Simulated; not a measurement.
# V_Mg (0) in a 54-atom cell of MgO (Fm-3m), part 2 of 2

Wanted: the geometry of V_Mg at charge 0 in MgO (Fm-3m), and the states that it brings. We take a cell of 54 host atoms with 1 Mg taken out.

Plane-wave PAW DFT, r2SCAN; relaxation and single points of a defect supercell.

So far. Step 2 (Geometry, r2SCAN): After 80 cycles the residual stands at 0.45, against 0.26 at cycle 41 and a least value of 0.042. The cap of 80 cycles in the input ended the loop.

## 4. Single point on the relaxed structure

Level of this step: plane-wave PAW DFT, r2SCAN; single point of a neutral defect supercell on the structure relaxed with r2SCAN; PAW set soft_1.

The relaxed structure is kept and the sampling changed to a 2×2×2 shifted mesh. This run also reports how far each state near the gap is spread.

The sampling is now a 2×2×2 shifted mesh.

Contents of q0.point/input.yaml:

```yaml
crystal:
  checkpoint: "../q0.relax_smeared.run"
  host: checkpoint
basis:
  ecutwfc: 500
  xc_grid: 2
hamiltonian:
  xc: r2scan
  pseudopotentials: { kind: paw, paw: { folder: soft_1 } }
kpoints:
  mp_grid: { grid: [2, 2, 2], shift: [0.5, 0.5, 0.5] }
scf:
  occupations: { method: fermi_dirac, width: 0.01 }
  max_iter: 80
output:
  forces: true
  eigenvalues: true
  charged_corrections:
    epsilon: 3.24
    static_epsilon: 10.37
    defect_position: [0.666667, 0.666667, 0.333333]
  eigenstates: { localisation: true }
  populations: true
  band_densities: [{ bands: [v1, v1] }, { bands: [c1, c1] }]
  write_density: true
  write_potential: true
  volumetric_format: npy
  elf: true
checkpoint:
  read: "../q0.relax_smeared.run"
  write: "../q0.point.run"
  compress: false
  write_wavefunctions: false
  write_every: 100000
```

Started as:

```sh
> dft run input.yaml --threads 4 --pin off --max-ram 15073MiB --backend cpu --events-out ev --progress --plain --runs-dir out
```

Numbers of over 12 decimals in the logs are rounded to 6 here.

What it wrote:

```text
[...]
crystal.checkpoint: the structure is that of <dir>, a `relax` run, at its step 6: its result, under r2scan at a charge of 0 e; 53 atoms read, 0 with a starting moment; crystal.structure_sha256 for this input is
[...]
Crystal: 53 atoms, lattice volume = 502.776 Å³
Basis set: ecut = 500 eV, 12675 PW (Γ), exchange–correlation on 144×144×144 points (8 copies of the dense FFT grid, shifted against one another)
Bands: 264, of which v1, the nominal top of the filled ones, is band 211 counted from 1 (210 counted from 0)
Symmetry: 1 space group operations
[...]
k-points: 4 of 8 (time reversal used)
[...]
Stability of the state it starts from, as read at its close in the unpolarized treatment: not read negative (Ritz values of 1 − χ₀K, real part plus size of imaginary part, from 1.0 to 1.0, by its mixing steps under no symmetry)
[...]
SCF iter  13: F=-65518.984949 eV  HF=-65518.984949 eV  |F-HF|=2.84e-8  |Δ(HF+E_count)|=   6.39e-8  Δρ=3.03e-6  dr2=5.83e-8  dr2_τ=3.36e-9  ethr=2.37e-11  ⟨swp⟩=6.5  Hψ=5700  notcnv=0
SCF 1 converged in 13 iterations: F = -65518.984949 eV  dr2 = 5.83e-8
[...]
SCF converged after 13 iterations
Free energy (F): -65518.984949 eV
[...]
Internal energy: -65518.974694 eV  (E = F + TS)
E sigma→0 (E₀):  -65518.979822 eV
Entropy (-TS):   -0.010255 eV (-0.193 meV/atom)
Fermi energy:    7.191899 eV
[...]
--- Forces (eV/Å), atoms counted from 1 ---
  atom   1  Mg    -0.01020967    -0.01108012     0.08352634
  atom   2  O      0.00090952     0.00042309     0.00017286
  [... 6 atoms left out ...]
  atom   9  Mg    -0.03245448     0.02782924     0.00315169
  [... 3 atoms left out ...]
  atom  13  Mg    -0.02946026     0.00062532     0.02501719
  [... 7 atoms left out ...]
  atom  21  Mg     0.02903429    -0.03266710     0.00248510
  [... 6 atoms left out ...]
  atom  28  O      0.00942508     0.00829553     0.09902578
  [... 3 atoms left out ...]
  atom  32  O      0.01092640     0.10003272     0.00895266
  [... 1 atom left out ...]
  atom  34  O     -0.09621499    -0.01180831    -0.00795850
  [... 2 atoms left out ...]
  atom  37  Mg    -0.00090872    -0.02866854     0.02643736
  [... 6 atoms left out ...]
  atom  44  O      0.10052993     0.01063373     0.00957233
  [... 1 atom left out ...]
  atom  46  O     -0.01139690    -0.09570578    -0.00928669
  [... 3 atoms left out ...]
  atom  50  O     -0.00808257    -0.00991308    -0.09785554
  [... 3 atoms left out ...]
  max |Σ_I F_I| component: 8.99e-3 eV/Å
--- Band table (eV) ---
[...]
[... further k-points left out ...]
--- Löwdin populations: 53 sites ---
  site symbol       q [e]
     0     Mg      8.4355
     1      O      7.3805
  [... 6 atoms left out ...]
     8     Mg      8.4280
  [... 3 atoms left out ...]
    12     Mg      8.4280
  [... 7 atoms left out ...]
    20     Mg      8.4280
  [... 6 atoms left out ...]
    27      O      7.3298
  [... 3 atoms left out ...]
    31      O      7.3299
  [... 1 atom left out ...]
    33      O      7.3302
  [... 2 atoms left out ...]
    36     Mg      8.4280
  [... 6 atoms left out ...]
    43      O      7.3298
  [... 1 atom left out ...]
    45      O      7.3302
  [... 3 atoms left out ...]
    49      O      7.3302
  [... 3 atoms left out ...]
  spilling = 0.008324 (of n_electrons = 422.000000)
--- Band densities, each state counted as filled ---
  window                                       electrons  max residual (eV)  cut levels
  bands: [v1, v1]                               2.000000             5.5e-7           1
  bands: [c1, c1]                               2.000000             5.5e-7           1
```

Run time: 92 s. Hardware: 4 threads of Arm Neoverse V1, shared host; peak memory 3.3 GiB.

Under r2SCAN at a 2×2×2 shifted mesh the largest force component on this structure is 0.10 eV/Å, so it isn't at rest in these settings.

From eigenstates.tsv, first k-point; energies on the run's zero. The participation number counts the atoms that a state is spread over, of 53; bands count from 0.

```csv
spin,band,energy (eV),occupation,participation,largest share on,share
both,204,6.756,2.00,20.6,O32,0.07
both,205,6.839,2.00,26.4,O36,0.07
both,206,6.840,2.00,26.4,O10,0.06
both,207,6.916,2.00,20.1,O28,0.08
both,208,7.122,2.00,10.1,O32,0.16
both,209,7.122,2.00,10.1,O28,0.20
both,210,7.258,0.00,23.8,O32,0.08
both,211,7.258,0.00,23.8,O28,0.08
both,212,13.512,0.00,52.7,O6,0.02
both,213,15.433,0.00,51.9,O16,0.02
both,214,16.120,0.00,48.2,O6,0.04
```

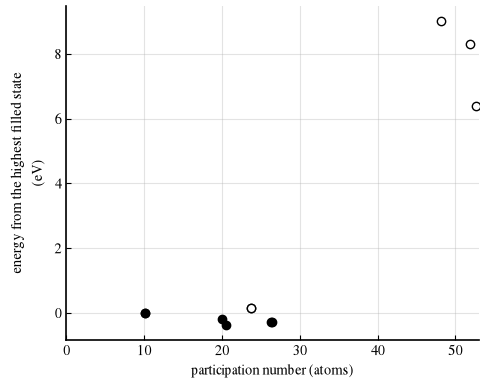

States next to the filling edge at the first k-point: energy against spread. Filled marks are occupied, open marks empty.

Löwdin populations of the atoms near the centre, and their excess over far atoms of the same element, which can also hold differences between inequivalent host sites (the log counts sites from 0):

```csv
atom,distance from the centre (Å),electrons,excess
O44,2.22,7.330,-0.059
O32,2.22,7.330,-0.058
O50,2.22,7.330,-0.058
O28,2.23,7.330,-0.059
O46,2.23,7.330,-0.058
O34,2.23,7.330,-0.058
Mg13,2.91,8.428,-0.006
Mg37,2.91,8.428,-0.006
```

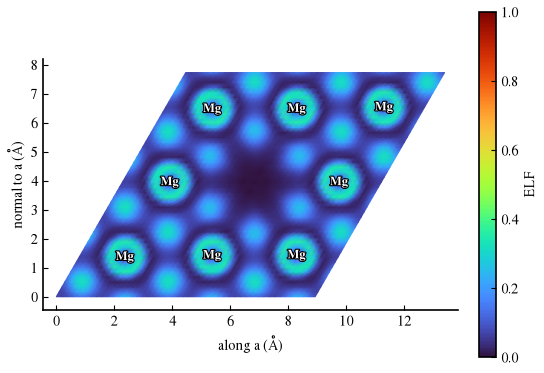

ELF in the ac plane at fractional y = 0.667, through the centre, with atoms of Mg within 0.45 Å of it. It is the smooth field of the valence electrons, not physical close to the nuclei.

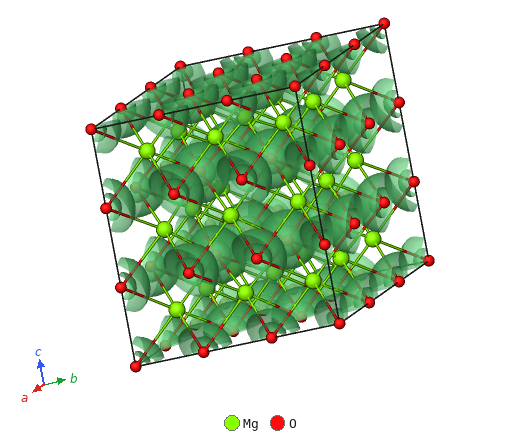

Surface of ELF = 0.76. Bonds to atoms that aren't drawn are left out.

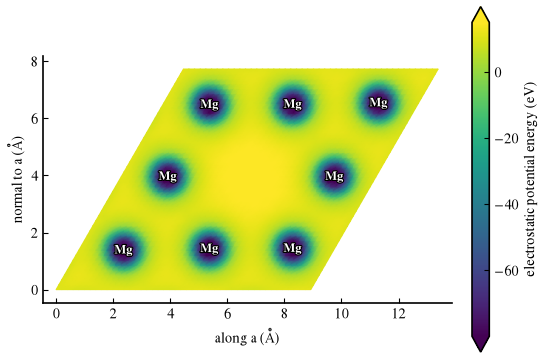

Electrostatic potential energy in the ac plane at fractional y = 0.667, through the centre, with atoms of Mg within 0.45 Å of it. With pseudopotentials it is smooth inside the atoms' cores, unlike the true potential.

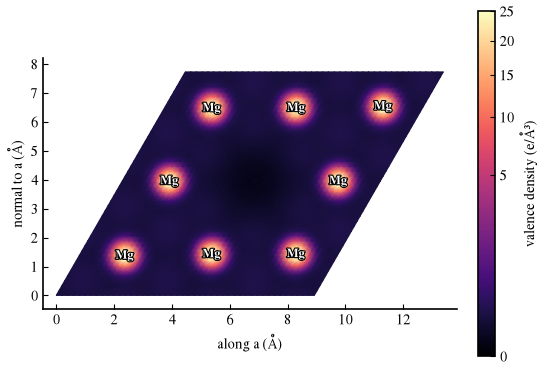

Valence density in the ac plane at fractional y = 0.667, through the centre, with atoms of Mg within 0.45 Å of it. It is the smooth field of the valence electrons, not physical close to the nuclei. The colour scale is stretched toward low values.

From the caveats of place-levels on the r2SCAN run of this state at a 2×2×2 shifted mesh, each cut to its opening words:

- charge 0: its alignment with the host at atomic sites is doubtful: the cell is too small to show whether the defect's potential has decayed: take a larger one

## 5. Summary of results

| Item | Value |
| --- | --- |
| charge | 0 |
| total moment | none, the run has no spin polarisation |
| energy over the lowest state of this charge, uncorrected | 0.13 eV |
| energy gained in the first finished relaxation of this state as set up | 1.63 eV, from the randomly displaced start |
| largest displacement from the ideal sites | 0.12 Å |
| atoms nearest to the centre | O 2.22, O 2.22, O 2.22, O 2.23, O 2.23, O 2.23 Å |
| states at the filling edge | filled in part |

At charge 0 the cell relaxes by 1.63 eV from its start (a figure that depends in part on that start) in its first finished relaxation; after the last one (r2SCAN) atoms stand up to 0.12 Å from the ideal sites. place-levels (r2SCAN) holds charge 0 at 2 μB (lowest) and 0 μB (0.13 eV over the lowest), and puts (+1/0) at 0.00 eV (with band filling) and (0/−1) at 0.34 eV above the valence top, with a gap of 5.68 eV. Another run of this charge, with another spin or start, lies 0.13 eV lower under r2SCAN at a 2×2×2 shifted mesh, a margin that sampling or further relaxation can turn. The energy fell by 1.634 eV from the randomly displaced start; against the sites as typed, O32 ends farthest off, by 0.12 Å, once the mean shift is taken out. Under r2SCAN at a 2×2×2 shifted mesh, some levels at the filling edge are filled in part, under a smearing of 0.01 eV. Fixed occupations did not converge here, and a width of 0.01 eV did. Keep in mind: the images are only 8.9 Å apart; r2SCAN makes the gap too small and tends to spread out bound carriers; force components of up to 0.10 eV/Å remain in a run at the final settings.

[Logs are printed without paths, hosts, clocks, repeated set-up lines and the standing remarks that a program may print on its own settings, such as how far it seeks lower states.]

[Hosts, paths, dates, database ids (printed as entryN), source tags and the programs' standing remarks are cut or masked in the printed files.]

[A defect's name tells the site on which it was built; relaxed atoms can leave that site.]

[For some hosts the program warned that the k-mesh of the response run may be too coarse for force constants and the static dielectric constant; such warnings are not shown here.]
